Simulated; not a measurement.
**Run report: Li$_{4}$NO, single-point calculation**

- system: Li$_{4}$NO (6 atoms in the cell)
- method: DFT PBE, scalar-relativistic, plane waves, PAW, spin-polarised

The structure derives from a Materials Project entry. Figures and captions count atoms from 1; the log counts them from 0 in places.

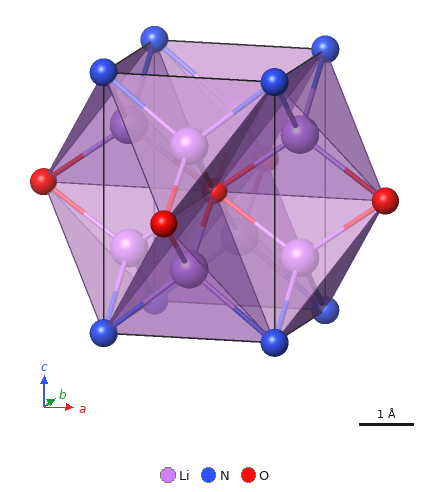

Figure 1. The structure (polyhedral view of the cell of the calculation, seen slightly off an axis; polyhedra are completed across the faces of the cell).

**Summary**

| quantity | value |
| --- | --- |
| outcome | converged |
| space group (tolerance 0.01 Å) | P4/mmm (123) |
| electrons treated | 23 |
| free energy | −1773.3037 eV |
| Fermi energy | 3.103 eV |
| gap on the k-point mesh | none (metallic) |
| net moment of the cell | 1.00 μB |
| integrated absolute moment | 1.04 μB |
| pressure | −1.14 GPa |
| largest force (length of the vector) | 0.033 eV/Å |
| hardware | 1 thread of AMD EPYC (Zen 3), 24 GiB of memory available, shared host |
| wall time | 12 s |
| peak memory | 0.46 GiB |

**Input**
```yaml
crystal:
  lattice:
    - [3.312866, 0.0, 0.0]
    - [0.0, 3.312866, 0.0]
    - [0.0, 0.0, 4.936518]
  atoms:
    - { symbol: Li, position: [0.0, 0.5, 0.263848] }
    - { symbol: Li, position: [0.5, 0.0, 0.736152] }
    - { symbol: Li, position: [0.0, 0.5, 0.736152] }
    - { symbol: Li, position: [0.5, 0.0, 0.263848] }
    - { symbol: "N", position: [0.0, 0.0, 0.0], spin: 1.0 }
    - { symbol: O, position: [0.5, 0.5, 0.5] }
basis:
  ecutwfc: 420
kpoints:
  mp_grid: { grid: [10, 10, 8] }
hamiltonian:
  xc: pbe
scf:
  occupations: { method: gaussian, width: 0.1 }
  lower_state_search: "off"
output:
  forces: true
  stress: true
  eigenvalues: true
  populations: true
  write_density: true
  write_potential: true
  elf: true
  volumetric_format: npy
magnetization:
  spin_polarized: true
```

Command:
```bash
dft run input.yaml --threads 1 --pin off --max-ram 2560MiB --backend cpu --events-out ev --progress --plain --runs-dir out
```

**The program's output**
```
Engine: dft, x86_64-unknown-linux-gnu
Pseudopotentials: kind: paw
Pseudopotential: Li, paw, valence charge 3, recommended cutoff 420 eV (normal), Li.paw
Pseudopotential: N, paw, valence charge 5, recommended cutoff 420 eV (normal), N.paw
Pseudopotential: O, paw, valence charge 6, recommended cutoff 420 eV (normal), O.paw
Functional definition: PBE
  parameter kappa = 0.804
  parameter beta = 0.06672455060314922
  exchange = pbe_x(kappa = kappa, mu = beta*pi^2/3)
  correlation = pbe_c(beta = beta)
Crystal: 6 atoms, lattice volume = 54.179 Å³
Basis set: ecut = 420 eV, 1057 PW (Γ), exchange–correlation on 48×48×72 points (8 copies of the dense FFT grid, shifted against one another)
Bands: 18, of which v1, the nominal top of the filled ones, is band 12 counted from 1 (11 counted from 0)
Symmetry: 16 space group operations
Space group: P4/mmm (ITA 123), of the structure as read, at distance tolerance 3.8e-5 Å
Magnetic group: BNS 123.339 (UNI 999), of the structure as read, at distance tolerance 3.8e-5 Å
k-points: 105 of 800
Non-local potential: Li, projectors of the file, l = 0: 3, l = 1: 2, l = 2: 1
Non-local potential: N, projectors of the file, l = 0: 2, l = 1: 2, l = 2: 1
Non-local potential: O, projectors of the file, l = 0: 2, l = 1: 2, l = 2: 1
PAW form: soft (Blöchl's): semilocal exchange-correlation on the pseudo side does not see the compensation charge
PAW one-centre angular grid: Li, 110 points (default); XC on 64 Gauss nodes
PAW one-centre angular grid: N, 110 points (default); XC on 64 Gauss nodes
PAW one-centre angular grid: O, 110 points (default); XC on 64 Gauss nodes
Initial density: superposition of atomic densities (chi_scale 0.1, normalization cell, long waves kept (reshape's long-wave potential 0.07 eV rms))
Starting moments: Σ|m| = 1 μB on 1 of 6 sites
Initial wavefunctions: pseudopotential atomic-orbital guess
Functional: x = pbe(κ = 0.804, μ = 0.2195149727645171), c = pbe(β = 0.06672455060314922)
SCF iter   1: F=—  HF=-1773.538619 eV  |F-HF|=—  |Δ(HF+E_count)|=         —  Δρ=3.49e-2 (↑2.46e-2 ↓3.49e-2)  dr2=1.72e0  dr2_m=4.59e-2  M=0.996 μB ∫|m|=1.024 μB  β_m=0.30  ethr=3.10e-3  ⟨swp⟩=4.7  Hψ=15862  notcnv=0
preconditioner: auto → Kerker (q_TF=auto, 2.365 Å⁻¹)  [metal: Δε(μ)=0.007 eV  Ē_g=13.284 eV  σ=0.100 eV  W_gap=0.04  n_scr=14 (ndim 8)  ℏωp=19.5 eV  f_vac=0.000  D(μ)=1.62/eV (n_scr^D=14)]
spin=Collinear: Kerker preconditioning applied to the charge; magnetization (m = ρ↑ − ρ↓) channel mixes plain (no charge-response kernel on spin).
SCF iter   2: F=—  HF=-1773.307969 eV  |F-HF|=—  |Δ(HF+E_count)|=   2.31e-1  Δρ=2.10e-2 (↑1.61e-2 ↓2.10e-2)  dr2=5.73e-1  dr2_m=2.65e-2  M=1.000 μB ∫|m|=1.029 μB  β_m=1.00  ethr=3.10e-3  ⟨swp⟩=2.0  Hψ=6350  notcnv=0  defer=342
SCF iter   3: F=—  HF=-1773.290369 eV  |F-HF|=—  |Δ(HF+E_count)|=   1.76e-2  Δρ=1.15e-2 (↑1.05e-2 ↓1.15e-2)  dr2=2.38e-1  dr2_m=2.09e-3  M=1.000 μB ∫|m|=1.035 μB  β_m=1.00  ethr=2.49e-3  ⟨swp⟩=2.0  Hψ=4369  notcnv=0  defer=370
SCF iter   4: F=—  HF=-1773.290964 eV  |F-HF|=—  |Δ(HF+E_count)|=   5.95e-4  Δρ=4.60e-3 (↑4.60e-3 ↓4.35e-3)  dr2=2.39e-2  dr2_m=7.06e-5  M=1.000 μB ∫|m|=1.036 μB  β_m=1.00  ethr=1.03e-3  ⟨swp⟩=2.9  Hψ=7617  notcnv=0  defer=390
SCF iter   5: F=—  HF=-1773.294663 eV  |F-HF|=—  |Δ(HF+E_count)|=   3.70e-3  Δρ=2.51e-3 (↑2.51e-3 ↓2.33e-3)  dr2=7.73e-3  dr2_m=2.78e-5  M=1.000 μB ∫|m|=1.036 μB  β_m=1.00  ethr=1.04e-4  ⟨swp⟩=1.9  Hψ=4071  notcnv=0  defer=389
SCF iter   6: F=—  HF=-1773.300894 eV  |F-HF|=—  |Δ(HF+E_count)|=   6.23e-3  Δρ=1.51e-3 (↑1.51e-3 ↓1.26e-3)  dr2=2.34e-3  dr2_m=2.25e-5  M=1.000 μB ∫|m|=1.036 μB  β_m=1.00  ethr=3.36e-5  ⟨swp⟩=2.3  Hψ=4305  notcnv=0  defer=389
SCF iter   7: F=—  HF=-1773.303017 eV  |F-HF|=—  |Δ(HF+E_count)|=   2.12e-3  Δρ=7.41e-4 (↑6.08e-4 ↓7.41e-4)  dr2=5.25e-4  dr2_m=6.38e-6  M=1.000 μB ∫|m|=1.036 μB  β_m=1.00  ethr=1.02e-5  ⟨swp⟩=2.0  Hψ=4687  notcnv=0  defer=389
SCF iter   8: F=—  HF=-1773.303258 eV  |F-HF|=—  |Δ(HF+E_count)|=   2.41e-4  Δρ=2.91e-4 (↑2.62e-4 ↓2.91e-4)  dr2=5.57e-5  dr2_m=6.63e-7  M=1.000 μB ∫|m|=1.036 μB  β_m=0.30  ethr=2.28e-6  ⟨swp⟩=2.1  Hψ=4358  notcnv=0  defer=389
Mixer restart at iter 8: flushing history
spin-set hold released at iteration 8 (site moments contracting): the magnetisation degrees of freedom join the quasi-Newton model from the next iteration; the mixer history was flushed
SCF iter   9: F=—  HF=-1773.303456 eV  |F-HF|=—  |Δ(HF+E_count)|=   1.98e-4  Δρ=2.22e-4 (↑1.89e-4 ↓2.22e-4)  dr2=3.48e-5  dr2_m=5.56e-7  M=1.000 μB ∫|m|=1.036 μB  β_m=0.65  ethr=2.42e-7  ⟨swp⟩=1.0  Hψ=3601  notcnv=0  defer=389
SCF iter  10: F=—  HF=-1773.303676 eV  |F-HF|=—  |Δ(HF+E_count)|=   2.19e-4  Δρ=4.70e-5 (↑4.25e-5 ↓4.70e-5)  dr2=3.10e-6  dr2_m=1.66e-7  M=1.000 μB ∫|m|=1.035 μB  β_m=0.68  ethr=1.51e-7  ⟨swp⟩=2.0  Hψ=4746  notcnv=0  defer=389
SCF iter  11: F=—  HF=-1773.303678 eV  |F-HF|=—  |Δ(HF+E_count)|=   2.04e-6  Δρ=2.28e-5 (↑1.94e-5 ↓2.28e-5)  dr2=1.28e-6  dr2_m=4.25e-8  M=1.000 μB ∫|m|=1.035 μB  β_m=0.84  ethr=1.35e-8  ⟨swp⟩=2.1  Hψ=4460  notcnv=0  defer=390
SCF iter  12: F=—  HF=-1773.303678 eV  |F-HF|=—  |Δ(HF+E_count)|=   7.82e-7  Δρ=7.70e-6 (↑6.85e-6 ↓7.70e-6)  dr2=2.28e-7  dr2_m=3.31e-9  M=1.000 μB ∫|m|=1.035 μB  β_m=0.92  ethr=5.55e-9  ⟨swp⟩=2.1  Hψ=4380  notcnv=0  defer=390
SCF iter  13: F=-1773.303678 eV  HF=-1773.303678 eV  |F-HF|=1.10e-8  |Δ(HF+E_count)|=   8.58e-8  Δρ=1.88e-6 (↑1.88e-6 ↓1.76e-6)  dr2=2.66e-8  dr2_m=9.16e-11  M=1.000 μB ∫|m|=1.035 μB  ethr=4.35e-10  ⟨swp⟩=10.7  Hψ=21750  notcnv=0
SCF 1 converged in 13 iterations: F = -1773.303678 eV  dr2 = 2.66e-8
  greatest PAW one-centre occupation: 1.000 electrons in one spin orbital (limit 2), on the Li atom at site 3 (counted from 0), in its partial waves of l = 0
```

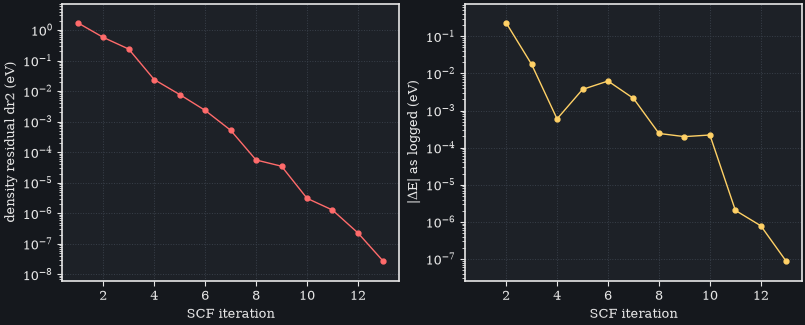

Figure 2. Convergence of the self-consistent field: density residual dr2 and size of the energy change against the SCF iteration. The residual falls at every step.

```
SCF converged after 13 iterations
Magnetization: 1.0000 μB (12.0000 up, 11.0000 down)
Absolute magnetization: 1.0354 μB (∫|ρ↑−ρ↓|, with the PAW one-centre terms)
Spin contamination: 0.0069 ħ² per cell (⟨S²⟩ above its minimum at these occupations)
Per-site moments (μB) at R_I (Å): [(0.006112894873155645, 0.83553264508472), (0.006112894873155654, 0.83553264508472), (0.006112894873155746, 0.83553264508472), (0.0061128948731556535, 0.83553264508472), (0.7333757073306731, 0.8692160543903582), (0.045376554519784784, 0.83553264508472)]
Free energy (F): -1773.303678 eV
Harris-Foulkes:  -1773.303678 eV  (|F-HF|=1.10e-8)
Internal energy: -1773.300691 eV  (E = F + TS)
E sigma→0 (E₀):  -1773.302185 eV
Entropy (-TS):   -0.002987 eV (-0.498 meV/atom)
Fermi energy:    3.102543 eV
--- Per-component energies (eV) ---
  E_band       = -350.549076
  E_kinetic    = 394.730865
  E_local      = -1020.595229  (includes V_loc(G=0)·N_el)
  E_nonlocal   = -38.165252
  E_hartree    = 323.394288
  E_xc         = -178.918035
  E_vxc        = -228.536431  (∫ρ·V_xc dr)
  E_paw        = -368.911014  (= ΣΔE_a)
  E_vpaw       = -104.774036  (= ΣTr[D̂ρ^β])
  E_aug_tail   = 0.002682  (compensation charges beyond the density's cutoff)
  E_ewald      = -884.838995
  E_smearing   = -0.002987  (= −TS)
  E_closure    = 0.000000  (closes the sum)
  Σ components = -1773.303678   (vs F -1773.303678, Δ=0.00e0)
--- Forces (eV/Å), atoms counted from 1 ---
  atom   1  Li     0.00000000     0.00000000    -0.03254597
  atom   2  Li     0.00000000     0.00000000     0.03254597
  atom   3  Li     0.00000000     0.00000000     0.03254597
  atom   4  Li     0.00000000     0.00000000    -0.03254597
  atom   5  N     -0.00000000     0.00000000     0.00000000
  atom   6  O      0.00000000     0.00000000     0.00000000
  max |Σ_I F_I| component: 1.39e-17 eV/Å
--- Stress (GPa, compression-positive) ---
       -0.887669       0.000000       0.000000
        0.000000      -0.887669       0.000000
        0.000000       0.000000      -1.658100
  P = ⅓ Tr σ = -1.1445 GPa (-11.445 kbar)
--- Band table (eV; the first three rows and the last of 210) ---
  k-point 0 ↑: bands = ["-40.6571", "-40.5757", "-40.4551", "-40.3967", "-13.0791", "-9.2495", "0.8848", "1.2084", "1.2084", "2.7806", "2.7806", "2.8574", "7.0916", "8.1161", "13.4547", "13.4547", "13.7737", "15.4897"]
  k-point 1 ↑: bands = ["-40.6546", "-40.5782", "-40.4534", "-40.3984", "-13.0785", "-9.2511", "0.9215", "1.2386", "1.2386", "2.7361", "2.7361", "2.7447", "7.2245", "8.2242", "13.5134", "13.5134", "13.8642", "15.4073"]
  k-point 2 ↑: bands = ["-40.6479", "-40.5850", "-40.4488", "-40.4031", "-13.0770", "-9.2548", "1.0263", "1.3199", "1.3199", "2.4712", "2.6213", "2.6213", "7.5544", "8.4906", "13.6776", "13.6776", "14.1276", "15.1866"]
  k-point 104 ↓: bands = ["-40.5292", "-40.5292", "-40.4981", "-40.4981", "-12.8662", "-7.5274", "0.6336", "0.8018", "0.8018", "1.7308", "2.4697", "2.4697", "9.2641", "9.5603", "11.7481", "12.4026", "15.8460", "15.8460"]
--- Löwdin populations: 6 sites ---
  site symbol       q [e]    m [muB]
     0     Li      2.3020    -0.0094
     1     Li      2.3020    -0.0094
     2     Li      2.3020    -0.0094
     3     Li      2.3020    -0.0094
     4      N      6.2174     0.9927
     5      O      7.2598     0.0487
  spilling = 0.013683 (of n_electrons = 23.000000)
```

**File populations.tsv**
```
# site	symbol	l	j	q_up	q_dn
# orbitals = lowdin
# n_electrons = 23.000000
# spilling = 0.013683
0	Li	0_1S	-	0.960714	0.960425
0	Li	0_2S	-	0.185590	0.195292
1	Li	0_1S	-	0.960714	0.960425
1	Li	0_2S	-	0.185590	0.195292
2	Li	0_1S	-	0.960714	0.960425
2	Li	0_2S	-	0.185590	0.195292
3	Li	0_1S	-	0.960714	0.960425
3	Li	0_2S	-	0.185590	0.195292
4	N	0_2S	-	0.875743	0.860960
4	N	1_2P	-	2.729294	1.751427
5	O	0_2S	-	0.905705	0.906867
5	O	1_2P	-	2.748513	2.698689
```

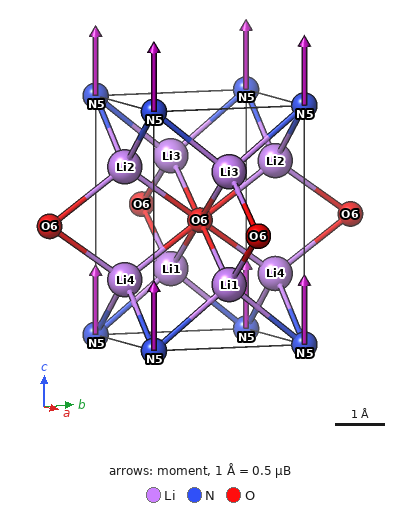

Figure 3. Magnetic moments of the sites as pink arrows (ball-and-stick view of the cell of the calculation, seen slightly off an axis; bonded neighbours outside the cell are drawn too; atoms are numbered from 1 in the order of the input); small moments hardly show. The run is collinear, so the axis drawn is arbitrary. Site moments: N5 (0.73 μB). They are counted near the atoms and needn't add up to the moment of the cell.

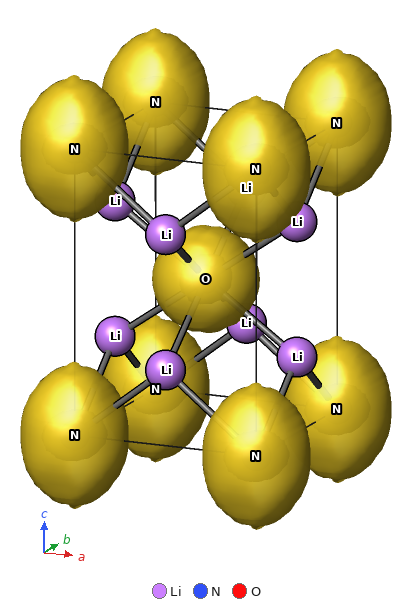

Figure 4. Isosurface of the electron localisation function at 0.75 (yellow), seen slightly off an axis. Only the valence region is drawn (cores and ρ < 0.01 e/Å³ removed). Sticks mark near contacts. The outline is the cell set on symmetry axes. Values along the shortest contacts: Li–O (2.03 Å): the ELF is about 0.55 at the midpoint. Li–N (2.11 Å): the ELF is about 0.65 at the midpoint. Core electrons are frozen (PAW), so the fields are smoothed inside the atomic spheres.

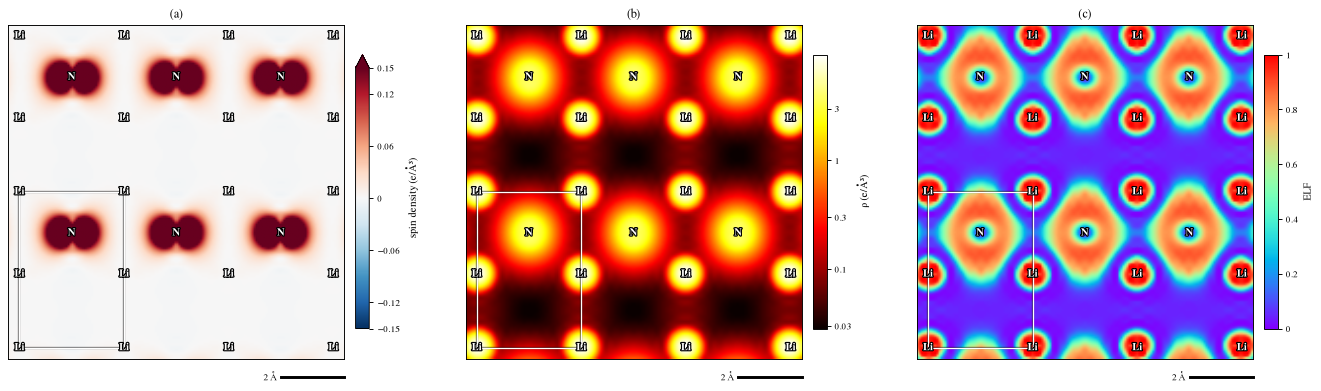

Figure 5. (a) spin density; (b) valence charge density (pseudo); (c) electron localisation function on the (100) plane of the conventional cell. Atoms in the plane: Li and N. Li–N (2.11 Å): ρ is about 0.31 e/Å³ halfway; the ELF is about 0.65 at the midpoint. Away from the nuclei the density in this plane falls to 0.03 e/Å³ at its lowest. The strong features right at Li lie inside the PAW spheres (semicore, d or f shells) and say nothing about bonding. The cell of the calculation (6 atoms) carries 1.0 μB net.

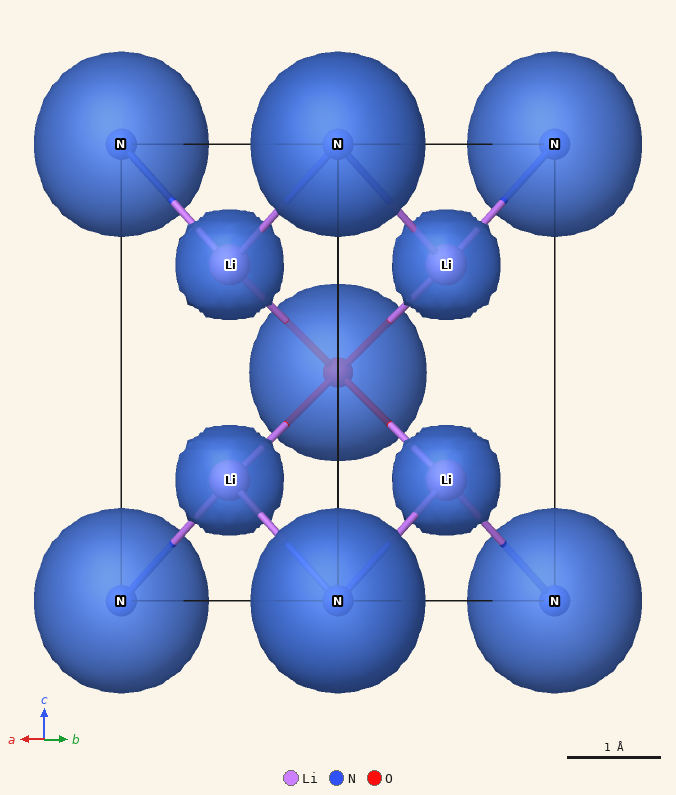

Figure 6. Isosurface of the valence charge density (pseudo) at 0.4 e/Å³ (blue), seen along [110]. Sticks mark near contacts. The outline is the cell set on symmetry axes. At this value the density breaks into separate islands; it holds about 75 % of the electrons treated as valence (semicore included). It is pinched off along the Li–O (2.03 Å) and Li–N (2.11 Å) contacts. On the grid the lowest density along these lines, outside the cores, is 0.26 e/Å³ (Li–O, 2.03 Å) and 0.25 e/Å³ (Li–N, 2.11 Å).
